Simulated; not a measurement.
# Single-point calculation, with input and output: AsH3

System: AsH3.
Method: RKS wB97M-V/def2-mTZVPP.

Some settings of this run were made unusual or wrong on purpose. The geometry comes from this level: PBE-D4/def2-TZVP.

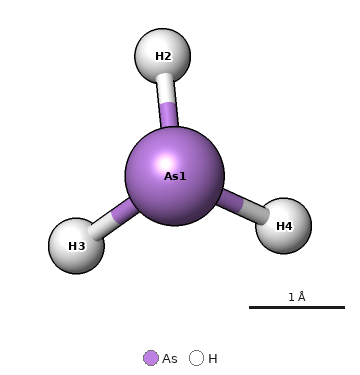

**Figure 1.** The input geometry (ball-and-stick view, seen at a tilt; atoms are numbered from 1 in the order of the input). Bond lengths as drawn: As–H 1.54 Å.

Input file:
```yaml
crystal:
  periodic: [false, false, false]
  atoms:
    - {symbol: As, position_ang: [-0.005381, 0.005339, 0.651963]}
    - {symbol: H, position_ang: [1.267301, -0.030291, -0.206682]}
    - {symbol: H, position_ang: [-0.606184, 1.108496, -0.231422]}
    - {symbol: H, position_ang: [-0.655736, -1.083554, -0.213859]}
basis:
  gaussian: {orbitals: def2-mTZVPP, final_grid: {core_spheres: 1, valence_spheres: 1, degree: 3}}
hamiltonian: {xc: {name: wB97M-V}}
```

Run on 2 threads of Intel Xeon, 108 GiB of memory available, shared host.

Command:
```bash
dft run in.yaml --threads 2 --pin off --events-out ev --progress --plain --max-ram 4352MiB
```

The program's output:
```
Functional definition: wB97M-V
  name "wB97M-V"
  cite "Mardirossian & Head-Gordon, J. Chem. Phys. 144, 214110 (2016) doi:10.1063/1.4952647"
  cite "Becke, J. Chem. Phys. 107, 8554 (1997) doi:10.1063/1.475007"
  cite "Vydrov & Van Voorhis, J. Chem. Phys. 133, 244103 (2010) doi:10.1063/1.3521275"
  # Of w^i u^j: cxij and so on, Table III.
  parameter omega = 0.3/bohr
  parameter cx = 0.15
  parameter cx01 = 1.007
  parameter cx10 = 0.259
  parameter css00 = 0.443
  parameter css04 = -1.437
  parameter css10 = -4.535
  parameter css20 = -3.390
  parameter css43 = 4.278
  parameter cos00 = 1.000
  parameter cos10 = 1.358
  parameter cos20 = 2.924
  parameter cos21 = -8.812
  parameter cos60 = -1.390
  parameter cos61 = 9.142
  parameter b = 6.0
  parameter c = 0.01
  gx(w, u) = 1 - cx + cx01*u + cx10*w
  gss(w, u) = css00 + css04*u^4 + css10*w + css20*w^2 + css43*w^4*u^3
  gos(w, u) = cos00 + cos10*w + (cos20 + cos21*u)*w^2 + (cos60 + cos61*u)*w^6
  exchange = spin_sum(e_x_unif_sr(omega)*gx(b97_w, b97_u_x)) + cx*exact_x_sr(omega) + exact_x_lr(omega)
  correlation = spin_sum(e_c_pw_mod_same_spin*gss(b97_w, b97_u_same))
      + integral(e_c_pw_mod_opposite_spin*gos(b97_w_opposite, b97_u_opposite)) + vv10(b, c)
526 factors; integrals over basis functions are off by at most 5.0e-4 eV
115 factors; integrals over basis functions are off by at most 4.6e-6 eV
mean field evaluation 1: about -60885.7981 eV, gradient 8.5e0 eV
mean field evaluation 2: about -60885.8910 eV, gradient 5.1e0 eV
mean field evaluation 4: about -60885.9098 eV, gradient 2.5e-1 eV
mean field evaluation 8: about -60908.9918 eV, gradient 8.2e0 eV
mean field evaluation 16: about -60909.0862 eV, gradient 1.4e-2 eV
mean field -60909.08615281 eV, -2238.3676304543 hartree, gradient 4.9e-5 eV, S^2 0.000000; 0 other end points of the search recorded, 0 dependent functions left out
reference -60909.08619614 eV, -2238.3676320468 hartree; 18, 18 occupied and 33, 33 virtual orbitals, 526 factors
Total energy: -60909.08619614 eV, -2238.3676320468 hartree
```

Outcome:

- outcome: converged
- total energy: −60909.0862 eV
- SCF solution under orbital rotations: stable
- wall time: 0.9 s (CPU time 1.6 s)
- peak memory: 0.2 GiB

What went wrong:

This input holds a deliberate fault: grid. The run converged all the same; its numbers are those of the faulty input and shouldn't be used.
